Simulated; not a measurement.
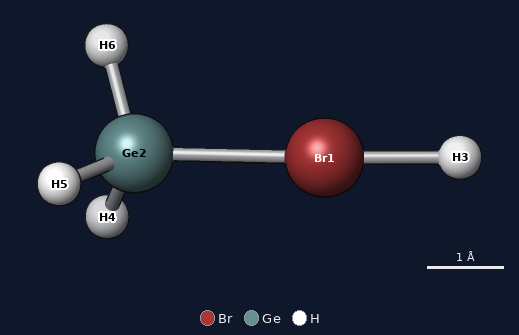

The structure as given in the input (ball-and-stick view, seen at a tilt; atoms are numbered from 1 in the order of the input). Sticks mark near contacts. Bond lengths as drawn: Br–Ge 2.52 Å, Br–H 1.79 Å and Ge–H 1.52 to 1.53 Å.

# Geometry relaxation, with input and output: GeH₄Br

GeH₄Br, multiplicity 2, computed with UKS PBE0-D4/def2-SVP.

The input holds or restrains some coordinates. Figures and captions count atoms from 1; the log counts them from 0 in places.

## Input file
```yaml
crystal:
  periodic: [false, false, false]
  atoms:
    - {symbol: Br, position_ang: [-1.160500, -1.206300, -0.132700]}
    - {symbol: Ge, position_ang: [0.492200, 0.681700, 0.135800]}
    - {symbol: H, position_ang: [-2.243000, -2.610100, -0.386800]}
    - {symbol: H, position_ang: [0.950700, 1.040500, -1.268000]}
    - {symbol: H, position_ang: [0.245700, 2.014500, 0.843300]}
    - {symbol: H, position_ang: [1.714900, 0.079800, 0.808400]}
basis:
  gaussian: {orbitals: def2-SVP}
magnetization: {spin_polarized: true, initial_magnetization: 1}
hamiltonian: {xc: pbe0, dispersion: d4}
relax: {f_tol: 0.04, max_steps: 150, escape_saddle: false, constraints: [{distance: [0, 2]}, {distance: [0, 1]}]}
```

Run on 4 threads of Arm Neoverse V1, 23 GiB of memory available, shared host.

Run as:
```bash
dft run in.yaml --threads 4 --pin off --events-out ev --progress --plain --max-ram 9574MiB
```

## Output
```
Functional definition: PBE0
  name "PBE0"
  cite "Adamo & Barone, J. Chem. Phys. 110, 6158 (1999) doi:10.1063/1.478522"
  cite "Perdew, Burke & Ernzerhof, Phys. Rev. Lett. 77, 3865 (1996) doi:10.1103/PhysRevLett.77.3865"
  parent pbe
  parameter a = 0.25
  parameter kappa = 0.804
  parameter beta = 0.06672455060314922
  exchange = (1 - a)*pbe_x(kappa = kappa, mu = beta*pi^2/3) + a*exact_x
  correlation = pbe_c(beta = beta)
891 factors; integrals over basis functions are off by at most 2.6e-4 eV
mean field evaluation 1: about -126596.0642 eV, gradient 1.0e1 eV
mean field evaluation 2: about -126596.3793 eV, gradient 8.3e0 eV
mean field evaluation 4: about -126596.5711 eV, gradient 4.2e-1 eV
mean field evaluation 8: about -126596.5810 eV, gradient 3.2e-2 eV
mean field evaluation 16: about -126596.5810 eV, gradient 7.0e-5 eV
mean field -126596.58098160 eV, -4652.3385408292 hartree, gradient 7.0e-5 eV, S^2 0.769126; 0 other end points of the search recorded, 0 dependent functions left out
the calculation of the forces begins
reference -126596.58100959 eV, -4652.3385418579 hartree; 36, 35 occupied and 48, 49 virtual orbitals, 891 factors
relax step   1: F+E_penalty+E_count = -126596.65624458 eV  Δ(F+E_penalty+E_count) = +0.000e0 eV  max|allowed force component| = 6.068e-1 eV/Å  Δτ_max = 0.0000 Å  (27 SCF iters, accepted)
  distance Br 0 - H 2 held at 1.790818 Å   reaction = +3.6329e-1 eV/Å
  distance Br 0 - Ge 1 held at 2.523500 Å   reaction = -1.2779e-1 eV/Å
these checks for a lower state are left out or cut short: starts, cluster_reference, orbital_swaps, neighbouring_geometries, increment
891 factors; integrals over basis functions are off by at most 2.9e-4 eV
mean field -126596.73195354 eV, -4652.3440889457 hartree, gradient 1.7e-5 eV, S^2 0.766966; 0 other end points of the search recorded, 0 dependent functions left out
the calculation of the forces begins
reference -126596.73198143 eV, -4652.3440899705 hartree; 36, 35 occupied and 48, 49 virtual orbitals, 891 factors
relax step   2: F+E_penalty+E_count = -126596.80792189 eV  Δ(F+E_penalty+E_count) = -1.517e-1 eV  max|allowed force component| = 5.068e-1 eV/Å  Δτ_max = 0.1958 Å  (31 SCF iters, accepted)
  distance Br 0 - H 2 held at 1.790818 Å   reaction = +2.9826e-1 eV/Å
  distance Br 0 - Ge 1 held at 2.523500 Å   reaction = +1.7253e-1 eV/Å
these checks for a lower state are left out or cut short: starts, cluster_reference, orbital_swaps, neighbouring_geometries, increment
891 factors; integrals over basis functions are off by at most 2.7e-4 eV
mean field -126596.74936517 eV, -4652.3447288111 hartree, gradient 3.2e-5 eV, S^2 0.766728; 0 other end points of the search recorded, 0 dependent functions left out
the calculation of the forces begins
reference -126596.74939304 eV, -4652.3447298354 hartree; 36, 35 occupied and 48, 49 virtual orbitals, 891 factors
relax step   3: F+E_penalty+E_count = -126596.82535127 eV  Δ(F+E_penalty+E_count) = -1.743e-2 eV  max|allowed force component| = 1.412e-1 eV/Å  Δτ_max = 0.0528 Å  (28 SCF iters, accepted)
  distance Br 0 - H 2 held at 1.790818 Å   reaction = +3.2577e-1 eV/Å
  distance Br 0 - Ge 1 held at 2.523500 Å   reaction = +2.8096e-1 eV/Å
these checks for a lower state are left out or cut short: starts, cluster_reference, orbital_swaps, neighbouring_geometries, increment
891 factors; integrals over basis functions are off by at most 2.6e-4 eV
mean field evaluation 32: about -126596.7556 eV, gradient 6.3e-2 eV
mean field -126596.75566854 eV, -4652.3449604558 hartree, gradient 1.5e-5 eV, S^2 0.766950; 0 other end points of the search recorded, 0 dependent functions left out
the calculation of the forces begins
reference -126596.75569642 eV, -4652.3449614805 hartree; 36, 35 occupied and 48, 49 virtual orbitals, 891 factors
relax step   4: F+E_penalty+E_count = -126596.83163806 eV  Δ(F+E_penalty+E_count) = -6.287e-3 eV  max|allowed force component| = 1.269e-2 eV/Å  Δτ_max = 0.0910 Å  (29 SCF iters, accepted)
  distance Br 0 - H 2 held at 1.790818 Å   reaction = +3.4610e-1 eV/Å
  distance Br 0 - Ge 1 held at 2.523500 Å   reaction = +3.1580e-1 eV/Å
these checks for a lower state are left out or cut short: starts, cluster_reference, orbital_swaps, neighbouring_geometries, increment
891 factors; integrals over basis functions are off by at most 2.7e-4 eV
mean field -126596.75655273 eV, -4652.3449929494 hartree, gradient 3.5e-5 eV, S^2 0.767000; 0 other end points of the search recorded, 0 dependent functions left out
the calculation of the forces begins
reference -126596.75658055 eV, -4652.3449939717 hartree; 36, 35 occupied and 48, 49 virtual orbitals, 891 factors
relax step   5: F+E_penalty+E_count = -126596.83252483 eV  Δ(F+E_penalty+E_count) = -8.868e-4 eV  max|allowed force component| = 6.146e-3 eV/Å  Δτ_max = 0.0433 Å  (26 SCF iters, accepted)
  distance Br 0 - H 2 held at 1.790818 Å   reaction = +3.5018e-1 eV/Å
  distance Br 0 - Ge 1 held at 2.523500 Å   reaction = +3.2176e-1 eV/Å
```

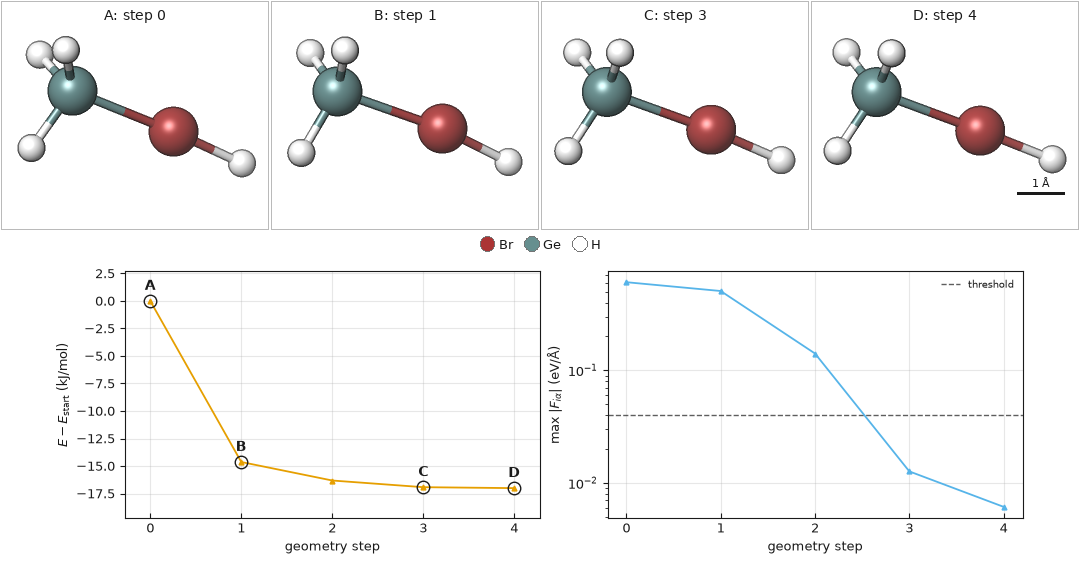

Frames of the restrained relaxation (ball-and-stick view, seen at a tilt) above the curves, on which the letters mark them (the first geometry is step 0 here and step 1 in the log).

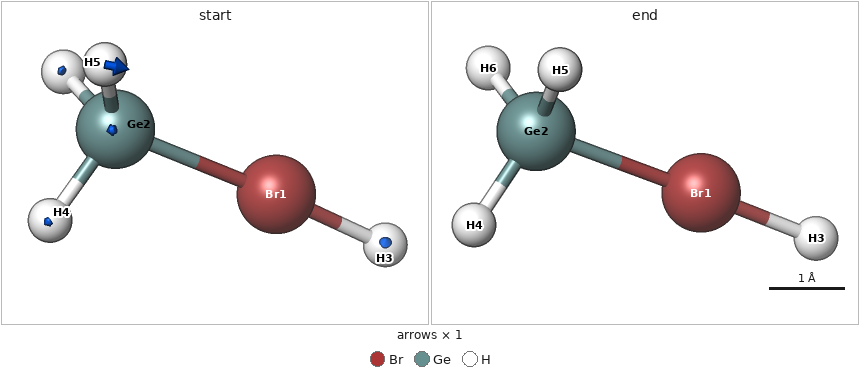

Before (left) and after (right) the restrained relaxation, at one scale (ball-and-stick view, seen at a tilt). The blue arrows give the displacements, at true length. The largest move after the best rigid fit is that of H5, 0.35 Å. By element the largest moves are H 0.35 Å, Ge 0.14 Å, Br 0.08 Å. Distances before and after: Ge2–H4 1.520 → 1.535 Å, Ge2–H5 1.529 → 1.536 Å. Among the angles that change: Br1–Ge2–H5 126.6° → 106.7°, H4–Ge2–H6 105.0° → 112.1°, H4–Ge2–H5 105.7° → 112.2°. After 4 geometry steps the energy has fallen by 17.0 kJ/mol. The largest force component goes from 0.61 to 0.0061 eV/Å. (Atoms are counted from 1 in the order of the input.)

```
891 factors; integrals over basis functions are off by at most 2.7e-4 eV
mean field -126596.75655273 eV, -4652.3449929494 hartree, gradient 3.5e-5 eV, S^2 0.767000; 1 other end points of the search recorded, 0 dependent functions left out
the calculation of the forces begins
reference -126596.75658055 eV, -4652.3449939717 hartree; 36, 35 occupied and 48, 49 virtual orbitals, 891 factors
Total energy: -126596.83255265 eV, -4652.3477858947 hartree
Atom 0 at    -1.105164    -1.154168    -0.128903 Å, force    -0.005691    -0.028989    -0.011442 eV/Å
Atom 1 at     0.623747     0.671843     0.082295 Å, force    -0.220796    -0.229367    -0.025252 eV/Å
Atom 2 at    -2.293043    -2.482236    -0.308365 Å, force     0.231144     0.263358     0.037229 eV/Å
Atom 3 at     1.004027     1.080611    -1.347986 Å, force    -0.003166    -0.000774     0.003354 eV/Å
Atom 4 at    -0.039148     1.819794     0.857754 Å, force     0.002993    -0.005171    -0.003502 eV/Å
Atom 5 at     1.809581     0.064255     0.845206 Å, force    -0.004484     0.000943    -0.000386 eV/Å
Dipole moment:     0.249418     0.260959     0.029314 e Å
```

## Trajectory as extended XYZ (Å, eV, eV/Å), 5 frames, from step=1 to step=5
```
6
Properties=species:S:1:pos:R:3:forces:R:3 step=1 energy=-126596.65625
Br   -1.1605   -1.2063   -0.1327   -0.3117  -0.0975   0.0704
Ge    0.4922    0.6817    0.1358    0.5280   0.0293  -0.1829
H    -2.2430   -2.6101   -0.3868    0.3788   0.4589   0.0739
H     0.9507    1.0405   -1.2680   -0.1386  -0.0325  -0.4963
H     0.2457    2.0145    0.8433   -0.6068   0.0412   0.2423
H     1.7149    0.0798    0.8084    0.1504  -0.3993   0.2926
6
Properties=species:S:1:pos:R:3:forces:R:3 step=2 energy=-126596.80792
Br   -1.1677   -1.1036   -0.0819   -0.0220  -0.0521  -0.0163
Ge    0.6002    0.6881    0.0986   -0.3089   0.1380   0.1793
H    -2.1867   -2.5462   -0.3778    0.1982   0.3049   0.0689
H     0.9359    1.0217   -1.3698    0.0360  -0.0010   0.1576
H     0.0652    1.9472    0.8784    0.1561  -0.5068  -0.2922
H     1.7530   -0.0072    0.8525   -0.0593   0.1170  -0.0973
6
Properties=species:S:1:pos:R:3:forces:R:3 step=3 energy=-126596.82535
Br   -1.1874   -1.0909   -0.0687    0.0569  -0.0601  -0.0493
Ge    0.6018    0.6812    0.0948   -0.2362  -0.1184   0.0324
H    -2.1921   -2.5416   -0.3736    0.1753   0.2972   0.0738
H     0.9629    1.0341   -1.3571   -0.0004  -0.0035   0.0412
H     0.0444    1.9008    0.8646    0.0285  -0.1412  -0.0759
H     1.7705    0.0165    0.8400   -0.0241   0.0259  -0.0222
6
Properties=species:S:1:pos:R:3:forces:R:3 step=4 energy=-126596.83164
Br   -1.1330   -1.1326   -0.1085    0.0133  -0.0399  -0.0236
Ge    0.6169    0.6752    0.0864   -0.2107  -0.2234  -0.0262
H    -2.2627   -2.5043   -0.3300    0.2150   0.2754   0.0489
H     0.9924    1.0667   -1.3501   -0.0031  -0.0023   0.0068
H    -0.0119    1.8445    0.8592   -0.0079  -0.0120  -0.0027
H     1.7981    0.0506    0.8430   -0.0067   0.0023  -0.0032
6
Properties=species:S:1:pos:R:3:forces:R:3 step=5 energy=-126596.83253
Br   -1.1052   -1.1542   -0.1289   -0.0057  -0.0290  -0.0114
Ge    0.6237    0.6718    0.0823   -0.2208  -0.2294  -0.0253
H    -2.2930   -2.4822   -0.3084    0.2311   0.2634   0.0372
H     1.0040    1.0806   -1.3480   -0.0032  -0.0008   0.0034
H    -0.0391    1.8198    0.8578    0.0030  -0.0052  -0.0035
H     1.8096    0.0643    0.8452   -0.0045   0.0009  -0.0004
```

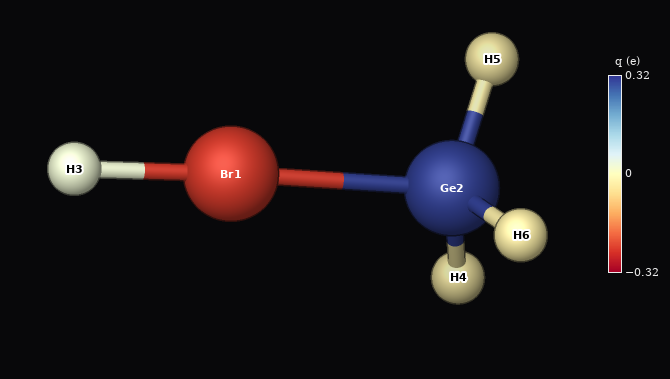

Mulliken charges, as the colour of each atom (ball-and-stick view, seen at a tilt; atoms are numbered from 1 in the order of the input). By element: Br −0.24, Ge +0.30 and H −0.03 to +0.03 e.

## Key numbers

| quantity | value |
| --- | --- |
| outcome | converged under the restraints of the input |
| total energy | −126596.8326 eV |
| mean-field energy | −126596.7566 eV |
| dispersion energy | −0.0760 eV |
| ⟨S²⟩ | 0.767 |
| SCF solution under orbital rotations | stable |
| largest force (length of the vector) at the end, held atoms and coordinates included | 0.352 eV/Å |
| dipole moment | 1.74 D |
| wall time | 9 s (CPU time 32 s) |
| peak memory | 0.26 GiB |
